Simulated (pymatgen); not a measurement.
# MgS seen with X-rays and with neutrons

Niningerite (MgS), cubic, space group Fm3̄m (No. 225), a = 5.203 Å. The two patterns below are simulations from the same structure, for X-rays of 1 Å and neutrons of 1.5402 Å (without magnetic scattering). The axis Q = 4π sin θ/λ doesn’t depend on the wavelength, so lines of the same planes stand at the same place.

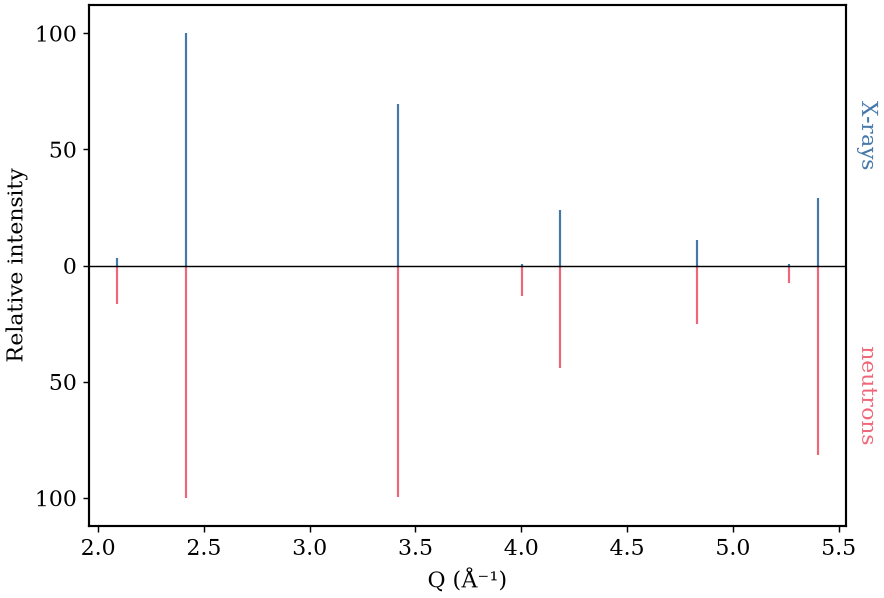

(200), at d = 2.602 Å, is the strongest line with both in the range shown. (420) goes from 29 % with X-rays to 82 % with neutrons. X-rays scatter from electrons, so S with 16 of them outweighs Mg with 12, and the atoms' scattering falls off towards high Q. Neutrons scatter from nuclei, without such a fall-off, and with scattering lengths that have nothing to do with the number of electrons: 2.8 fm for S and 5.4 fm for Mg. The X-ray pattern was computed with the atoms at rest, the neutron pattern with B factors of 0.6 to 0.8 Å². Both patterns are scaled to their strongest line in the range shown; lines under about 2 % are missing.

Wall times of the underlying runs (pymatgen, MgS), all on 1 thread of Arm Neoverse N1, shared host:

| run | wall time |
| --- | --- |
| X-ray powder pattern | 2.6 s |
| neutron powder pattern | 3.1 s |
